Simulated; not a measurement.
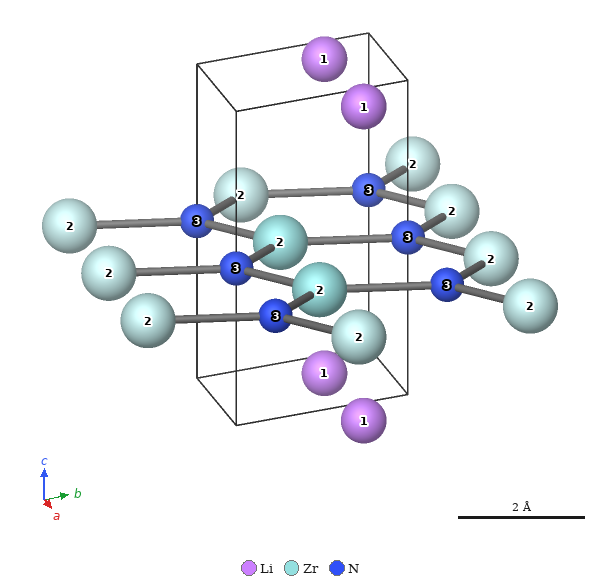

*The input geometry (ball-and-stick view of the cell of the calculation, repeated 2 × 1 × 1, seen slightly off an axis; neighbours outside the cell are drawn fainter; atoms are numbered from 1 in the order of the input). An atom can appear more than once, as a periodic image.*

**LiZrN: single-point calculation**

System: LiZrN (3 atoms in the cell).
Method: DFT PBE, scalar-relativistic, plane waves, PAW, spin-polarised.

The structure was made by a generator, so it may or may not be a known phase. Figures and captions count atoms from 1; the log counts them from 0 in places.

### Input
```yaml
crystal:
  lattice:
    - [3.5789013386, 0.0, 0.0]
    - [-1.7894506693, 3.0994194768, 0.0]
    - [0.0, 0.0, 5.1331504774]
  atoms:
    - { symbol: Li, position: [0.3333333333, 0.6666666667, 0.0] }
    - { symbol: Zr, position: [0.6666666667, 0.3333333333, 0.5], spin: 1.0 }
    - { symbol: "N", position: [0.0, 0.0, 0.5] }
basis:
  ecutwfc: 420
kpoints:
  mp_grid: { grid: [6, 6, 4] }
hamiltonian:
  xc: pbe
scf:
  occupations: { method: gaussian, width: 0.1 }
  lower_state_search: "off"
output:
  forces: true
  stress: true
  eigenvalues: true
  populations: true
magnetization:
  spin_polarized: true
```

Run on 1 thread of Intel Xeon @ 2.50GHz (Skylake/Cascade Lake), 189 GiB of memory available, shared host.

Launch command:
```bash
dft run input.yaml --threads 1 --pin off --max-ram 2560MiB --backend cpu --events-out ev --progress --plain --runs-dir out
```

### Log
```
Engine: dft, x86_64-unknown-linux-gnu
Pseudopotentials: kind: paw
Pseudopotential: Li, paw, valence charge 3, recommended cutoff 420 eV (normal), Li.paw
Pseudopotential: Zr, paw, valence charge 12, recommended cutoff 420 eV (normal), Zr.paw
Pseudopotential: N, paw, valence charge 5, recommended cutoff 420 eV (normal), N.paw
Functional definition: PBE
  parameter kappa = 0.804
  parameter beta = 0.06672455060314922
  exchange = pbe_x(kappa = kappa, mu = beta*pi^2/3)
  correlation = pbe_c(beta = beta)
Crystal: 3 atoms, lattice volume = 56.940 Å³
Basis set: ecut = 420 eV, 1091 PW (Γ), exchange–correlation on 48×48×72 points (8 copies of the dense FFT grid, shifted against one another)
Bands: 15, of which v1, the nominal top of the filled ones, is band 10 counted from 1 (9 counted from 0)
Symmetry: 12 space group operations
Space group: P-6m2 (ITA 187), of the structure as read, at distance tolerance 3.8e-5 Å
Magnetic group: BNS 187.209 (UNI 1439), of the structure as read, at distance tolerance 3.8e-5 Å
k-points: 21 of 144 (time reversal used)
Non-local potential: Li, projectors of the file, l = 0: 3, l = 1: 2, l = 2: 1
Non-local potential: Zr, projectors of the file, l = 0: 3, l = 1: 2, l = 2: 2, l = 3: 2
Non-local potential: N, projectors of the file, l = 0: 2, l = 1: 2, l = 2: 1
PAW form: soft (Blöchl's): semilocal exchange-correlation on the pseudo side does not see the compensation charge
PAW one-centre angular grid: Li, 110 points (default); XC on 64 Gauss nodes
PAW one-centre angular grid: Zr, 590 points (default); XC on 64 Gauss nodes
PAW one-centre angular grid: N, 110 points (default); XC on 64 Gauss nodes
Initial density: superposition of atomic densities (chi_scale 0.1, normalization cell, long waves kept (reshape's long-wave potential 0.04 eV rms))
Starting moments: Σ|m| = 1 μB on 1 of 3 sites
Initial wavefunctions: pseudopotential atomic-orbital guess
Functional: x = pbe(κ = 0.804, μ = 0.2195149727645171), c = pbe(β = 0.06672455060314922)
SCF iter   1: F=—  HF=-4774.338509 eV  |F-HF|=—  |Δ(HF+E_count)|=         —  Δρ=3.42e-2 (↑2.71e-2 ↓3.42e-2)  dr2=1.11e0  dr2_m=2.51e-1  M=0.241 μB ∫|m|=0.315 μB  β_m=0.30  ethr=3.10e-3  ⟨swp⟩=4.6  Hψ=2757  notcnv=0
preconditioner: auto → none  [metal: Δε(μ)=0.024 eV  Ē_g=8.457 eV  σ=0.100 eV  W_gap=0.13  n_scr=8 (ndim 8)  ℏωp=15.6 eV  f_vac=0.000  D(μ)=2.02/eV (n_scr^D=22)  sad-step TF]
SCF iter   2: F=—  HF=-4774.247902 eV  |F-HF|=—  |Δ(HF+E_count)|=   9.06e-2  Δρ=2.44e-2 (↑1.85e-2 ↓2.44e-2)  dr2=4.11e-1  dr2_m=1.32e-1  M=0.226 μB ∫|m|=0.291 μB  β_m=0.30  ethr=3.10e-3  ⟨swp⟩=2.0  Hψ=1055  notcnv=0  defer=12
SCF iter   3: F=—  HF=-4774.210508 eV  |F-HF|=—  |Δ(HF+E_count)|=   3.74e-2  Δρ=1.38e-2 (↑1.33e-2 ↓1.38e-2)  dr2=6.42e-2  dr2_m=7.54e-2  M=0.171 μB ∫|m|=0.232 μB  β_m=0.30  ethr=2.06e-3  ⟨swp⟩=2.7  Hψ=949  notcnv=0  defer=16
SCF iter   4: F=—  HF=-4774.222677 eV  |F-HF|=—  |Δ(HF+E_count)|=   1.22e-2  Δρ=9.53e-3 (↑9.53e-3 ↓8.74e-3)  dr2=7.15e-3  dr2_m=4.11e-2  M=0.142 μB ∫|m|=0.198 μB  β_m=0.30  ethr=3.21e-4  ⟨swp⟩=1.2  Hψ=959  notcnv=0  defer=20
SCF iter   5: F=—  HF=-4774.232524 eV  |F-HF|=—  |Δ(HF+E_count)|=   9.85e-3  Δρ=6.73e-3 (↑6.73e-3 ↓6.44e-3)  dr2=7.64e-4  dr2_m=2.23e-2  M=0.122 μB ∫|m|=0.172 μB  β_m=0.30  ethr=3.57e-5  ⟨swp⟩=1.8  Hψ=772  notcnv=0  defer=20
SCF iter   6: F=—  HF=-4774.238125 eV  |F-HF|=—  |Δ(HF+E_count)|=   5.60e-3  Δρ=4.93e-3 (↑4.83e-3 ↓4.93e-3)  dr2=5.14e-5  dr2_m=1.24e-2  M=0.102 μB ∫|m|=0.147 μB  β_m=0.30  ethr=3.82e-6  ⟨swp⟩=2.0  Hψ=869  notcnv=0  defer=20
SCF iter   7: F=—  HF=-4774.241311 eV  |F-HF|=—  |Δ(HF+E_count)|=   3.19e-3  Δρ=3.67e-3 (↑3.67e-3 ↓3.67e-3)  dr2=2.75e-5  dr2_m=7.01e-3  M=0.086 μB ∫|m|=0.127 μB  β_m=0.30  ethr=2.57e-7  ⟨swp⟩=2.3  Hψ=952  notcnv=0  defer=20
Mixer restart at iter 7: flushing history
spin-set hold released at iteration 7 (site moments contracting): the magnetisation degrees of freedom join the quasi-Newton model from the next iteration; the mixer history was flushed
SCF iter   8: F=—  HF=-4774.243244 eV  |F-HF|=—  |Δ(HF+E_count)|=   1.93e-3  Δρ=2.78e-3 (↑2.78e-3 ↓2.77e-3)  dr2=1.69e-5  dr2_m=4.02e-3  M=0.073 μB ∫|m|=0.109 μB  β_m=0.65  ethr=1.38e-7  ⟨swp⟩=2.0  Hψ=888  notcnv=0  defer=20
SCF iter   9: F=—  HF=-4774.246653 eV  |F-HF|=—  |Δ(HF+E_count)|=   3.41e-3  Δρ=4.49e-4 (↑4.49e-4 ↓3.78e-4)  dr2=1.31e-5  dr2_m=8.84e-5  M=0.026 μB ∫|m|=0.043 μB  β_m=0.82  ethr=8.44e-8  ⟨swp⟩=3.0  Hψ=1181  notcnv=0  defer=20
SCF iter  10: F=—  HF=-4774.247054 eV  |F-HF|=—  |Δ(HF+E_count)|=   4.01e-4  Δρ=4.04e-4 (↑1.94e-4 ↓4.04e-4)  dr2=2.02e-4  dr2_m=2.09e-5  M=0.013 μB ∫|m|=0.022 μB  β_m=0.82  ethr=6.56e-8  ⟨swp⟩=2.5  Hψ=1096  notcnv=0  defer=20
SCF iter  11: F=—  HF=-4774.247089 eV  |F-HF|=—  |Δ(HF+E_count)|=   3.56e-5  Δρ=2.58e-4 (↑2.58e-4 ↓1.10e-4)  dr2=6.80e-5  dr2_m=7.96e-6  M=0.009 μB ∫|m|=0.014 μB  β_m=0.68  ethr=6.56e-8  ⟨swp⟩=3.0  Hψ=1102  notcnv=0  defer=20
SCF iter  12: F=—  HF=-4774.247117 eV  |F-HF|=—  |Δ(HF+E_count)|=   2.75e-5  Δρ=8.09e-5 (↑6.21e-5 ↓8.09e-5)  dr2=1.44e-5  dr2_m=1.71e-6  M=0.004 μB ∫|m|=0.007 μB  β_m=0.53  ethr=6.56e-8  ⟨swp⟩=2.0  Hψ=971  notcnv=0  defer=20
SCF iter  13: F=—  HF=-4774.247122 eV  |F-HF|=—  |Δ(HF+E_count)|=   5.56e-6  Δρ=2.52e-5 (↑2.15e-5 ↓2.52e-5)  dr2=5.71e-7  dr2_m=2.46e-7  M=0.002 μB ∫|m|=0.003 μB  β_m=0.76  ethr=6.56e-8  ⟨swp⟩=2.0  Hψ=834  notcnv=0  defer=20
iter 14 did not close the SCF: its close was put off for a magnetic moment that had not settled (scf_convergence_deferred on its scf_iter line)
SCF iter  14: F=-4774.247124 eV  HF=-4774.247124 eV  |F-HF|=4.32e-8  |Δ(HF+E_count)|=   2.05e-6  Δρ=5.07e-6 (↑5.07e-6 ↓4.81e-6)  dr2=8.56e-9  dr2_m=1.14e-8  M=0.000 μB ∫|m|=0.001 μB  β_m=0.74  ethr=5.00e-10  ⟨swp⟩=5.2  Hψ=2759  notcnv=0
iter 15 did not close the SCF: its close was put off for a magnetic moment that had not settled (scf_convergence_deferred on its scf_iter line)
SCF iter  15: F=-4774.247124 eV  HF=-4774.247124 eV  |F-HF|=2.42e-9  |Δ(HF+E_count)|=   1.03e-7  Δρ=1.66e-6 (↑1.66e-6 ↓1.06e-6)  dr2=9.85e-10  dr2_m=8.79e-10  M=0.000 μB ∫|m|=0.000 μB  β_m=0.87  ethr=4.28e-11  ⟨swp⟩=2.1  Hψ=2111  notcnv=0
iter 16 did not close the SCF: its close was put off for a magnetic moment that had not settled (scf_convergence_deferred on its scf_iter line)
SCF iter  16: F=-4774.247124 eV  HF=-4774.247124 eV  |F-HF|=2.00e-10  |Δ(HF+E_count)|=   6.07e-9  Δρ=3.89e-7 (↑3.30e-7 ↓3.89e-7)  dr2=1.66e-11  dr2_m=6.43e-11  M=0.000 μB ∫|m|=0.000 μB  β_m=0.93  ethr=4.92e-12  ⟨swp⟩=1.1  Hψ=1849  notcnv=0
SCF iter  17: F=-4774.247124 eV  HF=-4774.247124 eV  |F-HF|=5.46e-12  |Δ(HF+E_count)|=  4.52e-10  Δρ=5.57e-8 (↑5.57e-8 ↓5.22e-8)  dr2=1.13e-12  dr2_m=1.27e-12  M=0.000 μB ∫|m|=0.000 μB  ethr=1.00e-12  ⟨swp⟩=1.0  Hψ=1711  notcnv=0
WARN: the starting moments were not kept: the SCF closed with an absolute magnetisation of 3.3e-6 μB, where they sum to 1 μB in size (1 site). That is at most 0.1 of that sum. Measured as dr2_m measures the in/out step, that magnetisation stands 1.1e-12 eV from none, at or under the dr2_threshold of 1.0e-7 eV: it is no larger than a step whose dr2_m would equal this threshold. The system may hold no moment; this SCF shows only that its start led to no more than that. To try another start: raise the starting moments (crystal.atoms[].spin, magnetization.per_species, magnetization.initial_magnetization, or on a non-collinear deck that types none of these the spinor_matrix: blocks that start its atoms; where the total moment is fixed, keep their sum and leave initial_magnetization as it is; typed ones take the place of any that the run laid by itself, positive ones on a crystal's lanthanoids without a Hubbard term where scf.initial_density.shell_occupations: [] is typed) or, if the notice of its spin-set hold's release reads "site moments contracting" or "site moments show no strong build", lengthen the hold (scf.mixing.spin_hold: { on: { confirm: 4 } }). Each may lead to a state that holds a moment. A second SCF, from the converged charge density, with the starting moments and any scf.initial_density.shell_occupations laid on it anew, would have followed, and was not run: the deck does not ask for one (magnetization.retry_lost_moments is false, the default). To let it run, set magnetization.retry_lost_moments: true and run the deck again, where that key's refused combinations let it; where memory then withholds it, that run's warning says so.
SCF 1 converged in 17 iterations: F = -4774.247124 eV  dr2 = 1.13e-12
  greatest PAW one-centre occupation: 1.000 electrons in one spin orbital (limit 2), on the Li atom at site 0 (counted from 0), in its partial waves of l = 0
```

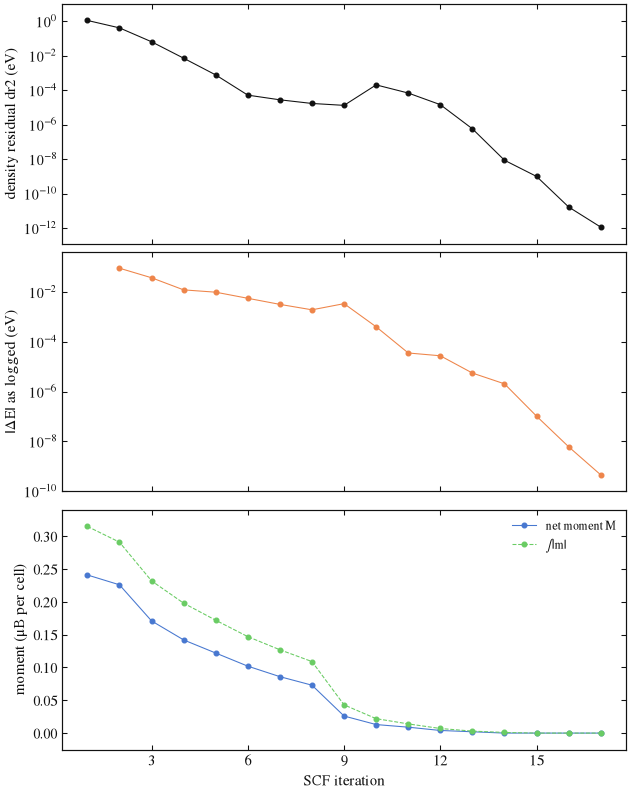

*Convergence of the self-consistent field: density residual dr2, size of the energy change and magnetic moment against the SCF iteration.*

The residual comes down, with one marked jump up, by a factor of about 15, at step 10. The net moment goes from 0.2 to 0.0 μB per cell, and ∫|m| falls to zero.

```
SCF converged after 17 iterations
Magnetization: 0.0000 μB (10.0000 up, 10.0000 down)
Absolute magnetization: 0.0000 μB (∫|ρ↑−ρ↓|, with the PAW one-centre terms)
Spin contamination: 0.0000 ħ² per cell (⟨S²⟩ above its minimum at these occupations)
Per-site moments (μB) at R_I (Å): [(1.1933629133056927e-8, 1.3591746713122508), (7.334917635224419e-7, 0.8523403561290382), (-4.589855715829496e-8, 0.8523403561290382)]
Free energy (F): -4774.247124 eV
Harris-Foulkes:  -4774.247124 eV  (|F-HF|=5.46e-12)
Internal energy: -4774.241468 eV  (E = F + TS)
E sigma→0 (E₀):  -4774.244296 eV
Entropy (-TS):   -0.005656 eV (-1.885 meV/atom)
Fermi energy:    7.296287 eV
--- Per-component energies (eV) ---
  E_band       = -267.952069
  E_kinetic    = 484.441009
  E_local      = -1529.602174  (includes V_loc(G=0)·N_el)
  E_nonlocal   = 91.714554
  E_hartree    = 538.451187
  E_xc         = -231.706945
  E_vxc        = -280.027826  (∫ρ·V_xc dr)
  E_paw        = -3101.707532  (= ΣΔE_a)
  E_vpaw       = -111.380108  (= ΣTr[D̂ρ^β])
  E_aug_tail   = 0.000125  (compensation charges beyond the density's cutoff)
  E_ewald      = -1025.831692
  E_smearing   = -0.005656  (= −TS)
  E_closure    = -0.000000  (closes the sum)
  Σ components = -4774.247124   (vs F -4774.247124, Δ=0.00e0)
--- Forces (eV/Å), atoms counted from 1 ---
  atom   1  Li     0.00000000    -0.00000000     0.00000000
  atom   2  Zr    -0.00000000     0.00000000    -0.00000000
  atom   3  N      0.00000000    -0.00000000     0.00000000
  max |Σ_I F_I| component: 2.04e-16 eV/Å
--- Stress (GPa, compression-positive) ---
        0.369221       0.000000       0.000000
        0.000000       0.369221      -0.000000
        0.000000      -0.000000      -0.343537
  P = ⅓ Tr σ = 0.1316 GPa (1.316 kbar)
--- Band table (eV; the first three rows and the last of 42) ---
  k-point 0 ↑: bands = ["-42.0290", "-39.8393", "-20.1192", "-20.0318", "-20.0318", "-7.5903", "2.0519", "2.0519", "3.7975", "4.2885", "9.3868", "9.3868", "9.8161", "10.8998", "13.2255"]
  k-point 1 ↑: bands = ["-42.0290", "-39.8394", "-20.1203", "-20.0318", "-20.0318", "-7.5864", "2.0553", "2.0553", "3.3068", "5.2555", "9.2808", "9.3215", "9.3215", "9.8388", "14.9621"]
  k-point 2 ↑: bands = ["-42.0289", "-39.8394", "-20.1214", "-20.0317", "-20.0317", "-7.5826", "2.0587", "2.0587", "3.0843", "6.4657", "7.6965", "9.2590", "9.2590", "9.7821", "15.1433"]
  k-point 20 ↓: bands = ["-41.9909", "-39.8375", "-20.4768", "-20.2823", "-20.0692", "-6.3575", "2.9126", "3.0323", "4.3963", "6.6872", "6.8234", "8.6518", "8.6845", "10.5791", "12.0088"]
--- Löwdin populations: 3 sites ---
  site symbol       q [e]    m [muB]
     0     Li      2.5913    -0.0000
     1     Zr     11.5369     0.0000
     2      N      5.7133    -0.0000
  spilling = 0.007921 (of n_electrons = 20.000000)
```

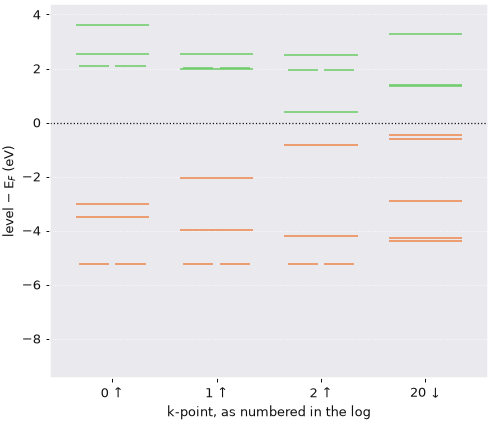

*Kohn–Sham levels near the Fermi level (dotted) at the few k-points that the log prints; levels within 0.02 eV of each other stand side by side.*

The system is metallic on the full mesh.

### Results in brief

- outcome: converged
- space group (tolerance 0.01 Å): P-6m2 (187)
- electrons treated: 20
- free energy: −4774.2471 eV
- Fermi energy: 7.296 eV
- gap on the k-point mesh: none (metallic)
- net moment of the cell: 0.00 μB
- integrated absolute moment: 0.00 μB
- pressure: 0.13 GPa
- largest force (length of the vector): under 0.001 eV/Å
- wall time: 17 s
- peak memory: 0.37 GiB

### Remarks

Warnings of the run: some starting moments were not kept.
